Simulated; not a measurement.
# The complex O_N-Al_Si in Si3N4 (P6_3/m) at charge −1, part 2 of 2

One charge state (−1) of a complex in Si3N4 (P6_3/m), run in a cell of 126 host atoms with 1 N and 1 Si taken out and 1 O and 1 Al put in.

Plane-wave PAW DFT, PBEsol; relaxation and single points of a defect supercell at fixed charge in a uniform background.

So far: The starting structure; Relaxation, PBEsol.

**2. Relaxation, PBEsol (continued)**

Level of this step: plane-wave PAW DFT, PBEsol; relaxation of all atoms of a defect supercell at fixed charge in a uniform background; PAW set soft_1.

Relaxation path:

| step | energy less that of the first step (eV) | largest force component (eV/Å) |
| --- | --- | --- |
| 1 | 0.0000 | 3.7622 |
| 2 | -3.1491 | 2.2507 |
| 3 | -4.8068 | 1.7881 |
| 4 | -4.9035 | 0.8469 |
| 5 | -5.0403 | 0.5558 |
| 6 | -5.0924 | 0.3539 |
| 7 | -5.1168 | 0.1643 |
| 8 | -5.0704 | 0.6756 |
| 9 | -5.1259 | 0.0694 |
| 10 | -5.1266 | 0.0419 |
| 11 | -5.1263 | 0.0731 |
| 12 | -5.1268 | 0.0087 |

Relaxation steps 8, 11 were tried and not accepted.

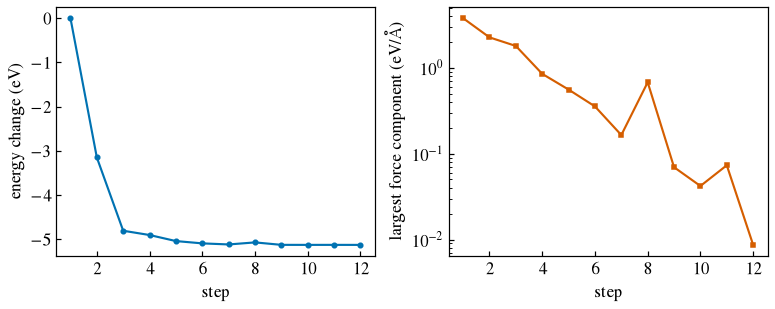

Energy and largest force along the relaxation.

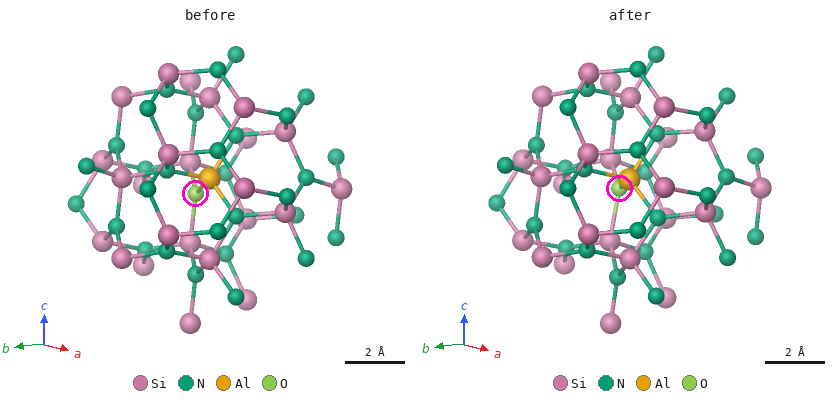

Before and after: the atoms that start within 5 Å of the centre. O83, which moves most, is ringed if it is among them.

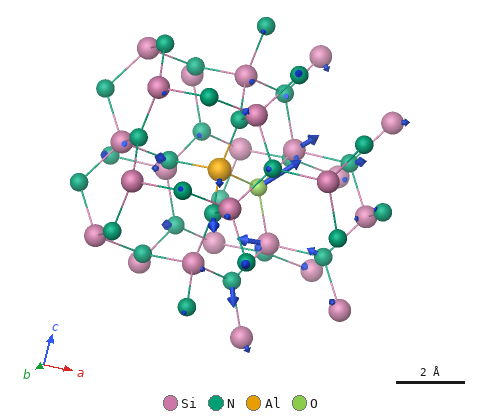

Displacements in the relaxation from the typed sites near the centre, exaggerated, the mean shift taken out; the longest in the cell stands for 0.29 Å.

The atoms that moved most (Å, from the sites as typed, ahead of the random displacement, the mean shift of all atoms taken out):

| atom | dx | dy | dz | length |
| --- | --- | --- | --- | --- |
| O83 | 0.143 | 0.132 | 0.210 | 0.286 |
| Si59 | -0.040 | -0.162 | -0.028 | 0.169 |
| Si101 | 0.023 | 0.100 | 0.106 | 0.147 |
| N41 | 0.059 | 0.010 | -0.132 | 0.145 |
| N74 | 0.066 | -0.017 | -0.098 | 0.119 |
| N62 | -0.094 | -0.007 | 0.007 | 0.095 |
| N71 | -0.082 | -0.005 | -0.003 | 0.083 |
| N123 | 0.011 | 0.074 | 0.034 | 0.082 |

The largest force component ends at 0.0087 eV/Å, within the tolerance of 0.02 eV/Å. The energy fell by 5.13 eV, counted from the randomly displaced start.

The atoms nearest to the centre after the run:

| atom | distance (Å) |
| --- | --- |
| Al56 | 0.848 |
| O83 | 1.016 |
| N116 | 2.220 |
| N62 | 2.224 |
| Si59 | 2.226 |
| N74 | 2.277 |
| Si101 | 2.473 |
| Si44 | 2.972 |
| Si98 | 3.028 |

**3. Levels and charges at this geometry**

Defect states can disperse in a cell of this size, so the energy is taken again at a 2×2×2 shifted mesh, on the relaxed structure. This run also reports how far each state near the gap is spread, and the spin density at the nuclei.

The sampling is now a 2×2×2 shifted mesh.

Contents of qm1_M1.point/input.yaml:

```yaml
crystal:
  checkpoint: "../qm1_M1.relax.run"
  host: checkpoint
total_charge: -1
basis:
  ecutwfc: 420
  xc_grid: 2
hamiltonian:
  xc: pbesol
  pseudopotentials: { kind: paw, paw: { folder: soft_1 }, xc_functional: pbe }
kpoints:
  mp_grid: { grid: [2, 2, 2], shift: [0.5, 0.5, 0.5] }
magnetization:
  spin_polarized: true
  initial_magnetization: 1
  spin_locking: { lock_magnetization: hard }
scf:
  occupations: { method: fermi_dirac, width: 0.01 }
  max_iter: 60
output:
  forces: true
  eigenvalues: true
  charged_corrections:
    epsilon: [4.29, 4.29, 4.37]
    static_epsilon: [8.29, 8.29, 8.25]
    defect_position: [0.515065, 0.383521, 0.583333]
  eigenstates: { localisation: true }
  populations: true
  efg: {}
  band_densities: [{ bands: [v1, v1] }, { bands: [c1, c1] }]
  write_density: true
  write_potential: true
  volumetric_format: npy
checkpoint:
  read: "../qm1_M1.relax.run"
  write: "../qm1_M1.point.run"
  compress: false
  write_wavefunctions: false
  write_every: 100000
```

Run with:

```sh
$ dft run input.yaml --threads 4 --pin off --max-ram 15073MiB --backend cpu --events-out ev --progress --plain --runs-dir out
```

Numbers of over 12 decimals in the logs are rounded to 6 here.

What it wrote:

```text
[...]
crystal.checkpoint: the structure is that of <dir>, a `relax` run, at its step 12: its result, under pbesol at a charge of -1 e; 126 atoms read, 0 with a starting moment; crystal.structure_sha256 for this input is
[...]
Crystal: 126 atoms, lattice volume = 1318.628 Å³
Basis set: ecut = 420 eV, 25805 PW (Γ), exchange–correlation on 180×180×120 points (8 copies of the dense FFT grid, shifted against one another)
Bands: 415, of which v1, the nominal top of the filled ones, is band 289 counted from 1 (288 counted from 0)
Symmetry: 1 space group operations
[...]
k-points: 4 of 8 (time reversal used)
[...]
Stability of the state it starts from, as read at its close in the collinear treatment: not read negative (Ritz values of 1 − χ₀K, real part plus size of imaginary part, from 1.1 to 1.4, by its mixing steps under no symmetry); [...]
Starting moments: Σ|m| = 1 μB on 126 of 126 sites; this step starts from the density that it was given
[...]
iter 1 solved again at ethr=1.36e-7 eV; its pass at ethr=3.10e-3 eV (dr2=7.83e-4 eV) is discarded
[...]
SCF iter   5: F=-61037.133803 eV  HF=-61037.133803 eV  |F-HF|=2.07e-9  |Δ(HF+E_count)|=   1.67e-8  Δρ=2.16e-7 (↑2.16e-7 ↓1.97e-7)  dr2=2.71e-9  dr2_m=6.41e-11  M=1.000 μB ∫|m|=1.045 μB  ethr=6.12e-12  ⟨swp⟩=7.5  Hψ=16610  notcnv=0
SCF 1 converged in 5 iterations: F = -61037.133803 eV  dr2 = 2.71e-9
[...]
SCF converged after 5 iterations
Magnetization: 1.0000 μB (289.0000 up, 288.0000 down)
Absolute magnetization: 1.0466 μB (∫|ρ↑−ρ↓|, with the PAW one-centre terms)
[...]
Per-site moments (μB) at R_I (Å): [(0.00013227, 0.715386), (0.000293849, 0.713162), (0.000183646, 0.712679), [... 123 left out ...]
Free energy (F): -61037.133803 eV
[...]
Internal energy: -61037.133803 eV  (E = F + TS)
E sigma→0 (E₀):  -61037.133803 eV
Fermi energy:    11.845088 (↑ 11.981196, ↓ 10.180433) eV
[...]
--- Forces (eV/Å), atoms counted from 1 ---
  atom   1  Si     0.00052217     0.00182459     0.00098298
  atom   2  Si    -0.00063797    -0.00139306    -0.00322667
  [... 11 atoms left out ...]
  atom  14  Si     0.00146425    -0.00929075    -0.00863475
  [... 29 atoms left out ...]
  atom  44  Si     0.00046495    -0.00201919     0.00175345
  [... 11 atoms left out ...]
  atom  56  Al     0.00062289    -0.00498602     0.00441674
  [... 2 atoms left out ...]
  atom  59  Si    -0.00066189     0.01247983    -0.00555590
  [... 2 atoms left out ...]
  atom  62  N      0.00326014    -0.00199219    -0.00083507
  [... 11 atoms left out ...]
  atom  74  N     -0.00233751     0.00476017    -0.00122742
  [... 8 atoms left out ...]
  atom  83  O      0.00074425    -0.00897970    -0.00555996
  [... 14 atoms left out ...]
  atom  98  Si    -0.00040993    -0.00288834     0.00181745
  [... 2 atoms left out ...]
  atom 101  Si    -0.00101187     0.00844509     0.00579212
  [... 14 atoms left out ...]
  atom 116  N      0.00028327     0.00192958    -0.00043804
  [... 10 atoms left out ...]
  max |Σ_I F_I| component: 5.33e-6 eV/Å
--- PAW observables at the nuclei: V_zz in 10²¹ V/m², potentials from the cell's mean, atoms counted from 1 ---
  [... 26 lines on atoms farther from the defect left out ...]
  atom  14  Si V_zz =    -1.723608   η = 0.8178   by run symmetry: allowed
            electrostatic potential = -1360.178734 V   contact ρ = 12820.574002 e/Å³   contact ρ_s (e/Å³): all electrons +0.115838, valence +0.120268
  [... 58 lines on atoms farther from the defect left out ...]
  atom  44  Si V_zz =    -2.227896   η = 0.4109   by run symmetry: allowed
[...]
atom  56  Al V_zz =    +3.357201   η = 0.1597   by run symmetry: allowed
[...]
atom  59  Si V_zz =    -2.606194   η = 0.7254   by run symmetry: allowed
[...]
atom  62  N  V_zz =    -3.664985   η = 0.7516   by run symmetry: allowed
[...]
atom  74  N  V_zz =    -3.034007   η = 0.8686   by run symmetry: allowed
[...]
atom  83  O  V_zz =    -6.906561   η = 0.5111   by run symmetry: allowed
[...]
atom  98  Si V_zz =    -1.830793   η = 0.8989   by run symmetry: allowed
[...]
atom 101  Si V_zz =    +2.548764   η = 0.4271   by run symmetry: allowed
[...]
atom 116  N  V_zz =    -3.278021   η = 0.7842   by run symmetry: allowed
[...]
F Makov-Payne    = n/a  (the rows are of the electrons' constant alone; dft place-levels tells what screens the charge)
[...]
--- Band table (eV; the first three rows and the last of 8) ---
[...]
[... further k-points left out ...]
--- Löwdin populations: 126 sites ---
  site symbol       q [e]    m [muB]
     0     Si      2.6517     0.0008
     1     Si      2.6470     0.0012
  [... 11 atoms left out ...]
    13     Si      2.6592     0.0226
  [... 29 atoms left out ...]
    43     Si      2.6523     0.0025
  [... 11 atoms left out ...]
    55     Al      1.9174     0.0979
  [... 2 atoms left out ...]
    58     Si      2.8531     0.4043
  [... 2 atoms left out ...]
    61      N      5.9761     0.0071
  [... 11 atoms left out ...]
    73      N      5.9697     0.0254
  [... 8 atoms left out ...]
    82      O      6.7312     0.1046
  [... 14 atoms left out ...]
    97     Si      2.6464     0.0004
  [... 2 atoms left out ...]
   100     Si      2.5875     0.0365
  [... 14 atoms left out ...]
   115      N      5.9698     0.0013
  [... 10 atoms left out ...]
  spilling = 0.014150 (of n_electrons = 577.000000)
--- Band densities, each state counted as filled ---
  window                                       electrons  max residual (eV)  cut levels
  bands: [v1, v1]                    1.000000 + 1.000000             1.6e-4           0
  bands: [c1, c1]                    1.000000 + 1.000000             1.8e-4           0
```

The job ended after 7.3 min (4 threads of Arm Neoverse V2, shared host; peak memory 9.9 GiB; 27 min of CPU time).

The column dr2 measures how far the density is from self-consistency, as an energy; F and HF (Harris–Foulkes) agree once it is small.

Under PBEsol at a 2×2×2 shifted mesh the largest force component on this structure is 0.01 eV/Å.

States next to the filling edge at the first k-point, on the run's own zero (eigenstates.tsv). The participation number counts the atoms that a state is spread over, of 126; bands count from 0.

| spin | band | energy (eV) | occupation | participation | largest share on | share |
| --- | --- | --- | --- | --- | --- | --- |
| down | 282 | 7.594 | 1.00 | 31.5 | N66 | 0.09 |
| down | 283 | 7.639 | 1.00 | 45.4 | N41 | 0.07 |
| down | 284 | 7.705 | 1.00 | 32.6 | N65 | 0.06 |
| down | 285 | 7.785 | 1.00 | 44.4 | N65 | 0.05 |
| down | 286 | 7.856 | 1.00 | 47.7 | N116 | 0.07 |
| down | 287 | 8.008 | 1.00 | 7.9 | N62 | 0.29 |
| down | 288 | 12.322 | 0.00 | 12.9 | Si59 | 0.22 |
| down | 289 | 12.604 | 0.00 | 97.3 | Si43 | 0.02 |
| down | 290 | 12.667 | 0.00 | 103.2 | Si54 | 0.02 |
| down | 291 | 12.714 | 0.00 | 93.2 | Si59 | 0.03 |
| down | 292 | 12.887 | 0.00 | 82.3 | Si93 | 0.03 |
| up | 283 | 7.628 | 1.00 | 47.0 | N41 | 0.06 |
| up | 284 | 7.703 | 1.00 | 32.2 | N22 | 0.06 |
| up | 285 | 7.781 | 1.00 | 44.0 | N107 | 0.05 |
| up | 286 | 7.850 | 1.00 | 48.5 | N116 | 0.07 |
| up | 287 | 8.001 | 1.00 | 8.0 | N62 | 0.28 |
| up | 288 | 11.371 | 1.00 | 7.3 | Si59 | 0.30 |
| up | 289 | 12.595 | 0.00 | 101.0 | Si43 | 0.02 |
| up | 290 | 12.631 | 0.00 | 100.1 | Si101 | 0.02 |
| up | 291 | 12.689 | 0.00 | 97.8 | Si90 | 0.02 |
| up | 292 | 12.877 | 0.00 | 87.7 | Si9 | 0.02 |
| up | 293 | 12.930 | 0.00 | 91.2 | Si55 | 0.03 |

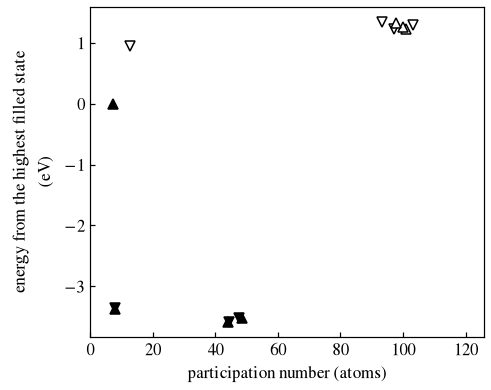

States next to the filling edge at the first k-point: energy against spread. Filled marks are occupied, open marks empty; triangles up and down are the spins.

Under PBEsol at the first k-point of a 2×2×2 shifted mesh, the highest filled state is spin up, spread over 7 of 126 atoms, and the lowest empty one, 0.95 eV above it, is spin down, spread over 13 of 126 atoms.

Löwdin populations of the atoms near the centre, and their excess over far atoms of the same element, which can also hold differences between inequivalent host sites (the log counts sites from 0):

| atom | distance from the centre (Å) | electrons | excess |
| --- | --- | --- | --- |
| Al56 | 0.85 | 1.917 | - |
| O83 | 1.02 | 6.731 | - |
| N116 | 2.22 | 5.970 | 0.062 |
| N62 | 2.22 | 5.976 | 0.068 |
| Si59 | 2.23 | 2.853 | 0.204 |
| N74 | 2.28 | 5.970 | 0.062 |
| Si101 | 2.47 | 2.588 | -0.062 |
| Si44 | 2.97 | 2.652 | 0.003 |

The largest moments in the atoms' spheres: O83 0.08, Si59 0.08, N41 0.06, N74 0.02, N71 0.01, Si17 0.01 μB.

Contact couplings A = (2/3) μ0 ge μB gN μN ρs / (2S h), for each element's most abundant magnetic isotope:

| atom | isotope | distance from the centre (Å) | contact spin density (e/Å³) | A (MHz) |
| --- | --- | --- | --- | --- |
| Si59 | 29Si | 2.23 | 4.88 | -642.0 |
| O83 | 17O | 1.02 | 3.37 | -302.8 |
| Si17 | 29Si | 4.71 | 0.759 | -100.0 |
| Si101 | 29Si | 2.47 | 0.685 | -90.3 |
| N41 | 14N | 3.16 | 1.22 | 58.5 |
| Si50 | 29Si | 3.58 | 0.185 | -24.4 |
| Si51 | 29Si | 4.93 | 0.164 | -21.6 |
| Al56 | 27Al | 0.85 | 0.108 | 18.7 |
| N74 | 14N | 2.28 | 0.377 | 18.1 |
| Si14 | 29Si | 3.04 | 0.116 | -15.3 |

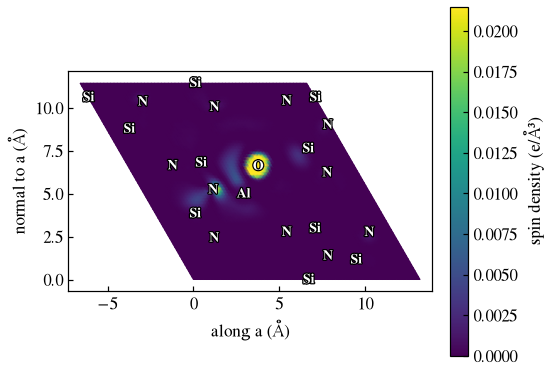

Spin density in the ab plane at fractional z = 0.583, through the centre, with atoms of Si and Al and N and O within 0.45 Å of it.

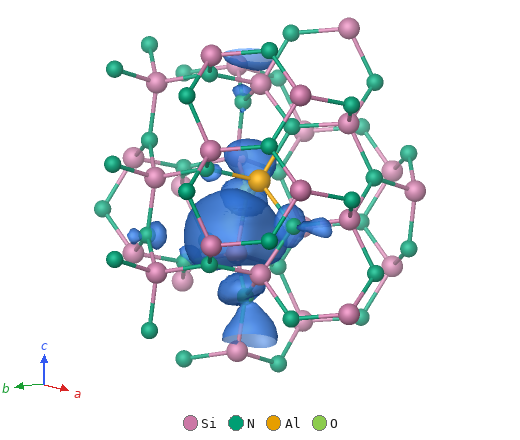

Surface of spin density = 0.012 e/Å³, which holds about 70 % of the integral of its size. Atoms within 5.5 Å of the centre are drawn.

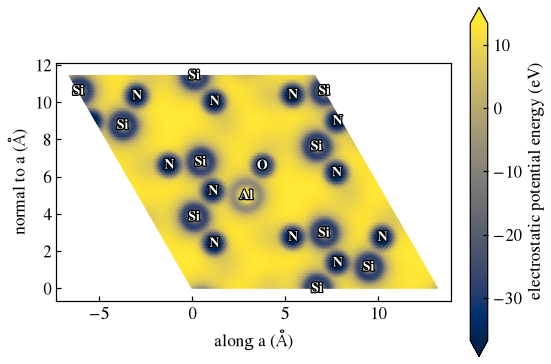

Electrostatic potential energy in the ab plane at fractional z = 0.583, through the centre, with atoms of Si and Al and N and O within 0.45 Å of it. With pseudopotentials it is smooth inside the atoms' cores, unlike the true potential.

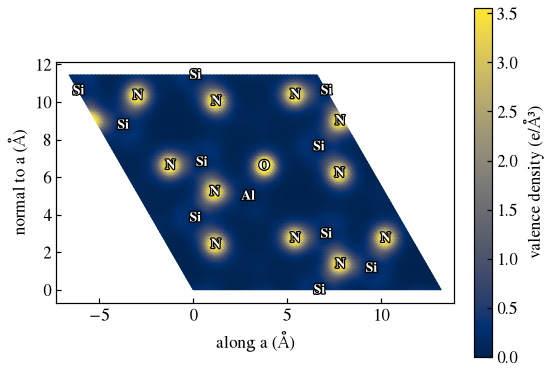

Valence density in the ab plane at fractional z = 0.583, through the centre, with atoms of Si and Al and N and O within 0.45 Å of it. It is the smooth field of the valence electrons, not physical close to the nuclei.

From the caveats of place-levels on the PBEsol run of this state at a 2×2×2 shifted mesh, each cut to its opening words:

- charge −1 (1 μB): flagged: stability check not made

**4. What came out**

```
charge                                                                 : −1
total moment                                                           : 1.00 μB, locked in the input
energy gained in the first finished relaxation of this state as set up : 5.13 eV, from the randomly displaced start
largest displacement from the ideal sites                              : 0.29 Å
atoms nearest to the centre                                            : Al 0.85, O 1.02, N 2.22, N 2.22, Si 2.23, N 2.28 Å
highest filled state at the first k-point                              : spin up, spread over 7 of 126 atoms
lowest empty state at the first k-point                                : 0.95 eV above it, spin down, spread over 13 of 126 atoms
largest contact hyperfine coupling                                     : -642 MHz (29Si, Si59)
```

In words: At charge −1 the cell relaxes by 5.13 eV from its start (a figure that depends in part on that start) in its first finished relaxation; after the last one (PBEsol) atoms stand up to 0.29 Å from the ideal sites; at the first k-point the highest filled state is spread over 7 of 126 atoms and the lowest empty one lies 0.95 eV above it. place-levels (PBEsol) holds charge −1 at 1 μB, and puts (0/−1) at 4.28 eV above the valence top, with a gap of 4.19 eV. The energy fell by 5.127 eV from the randomly displaced start; against the sites as typed, O83 ends farthest off, by 0.29 Å, once the mean shift is taken out. Against a neutral run at the same places, place-levels reads the difference in charge as narrow (1.08 Å where it is widest against the cell, wide from 1.51 Å); the carrier so read can be that of either run. Limits: the images are only 8.7 Å apart; PBEsol makes the gap too small and tends to spread out bound carriers.

[Logs are printed without paths, hosts, clocks, repeated set-up lines and the standing remarks that a program may print on its own settings, such as how far it seeks lower states.]

[Hosts, paths, dates, database ids (printed as entryN), source tags and the programs' standing remarks are cut or masked in the printed files.]

[A defect's name tells the site on which it was built; relaxed atoms can leave that site.]

[For some hosts the program warned that the k-mesh of the response run may be too coarse for force constants and the static dielectric constant; such warnings are not shown here.]
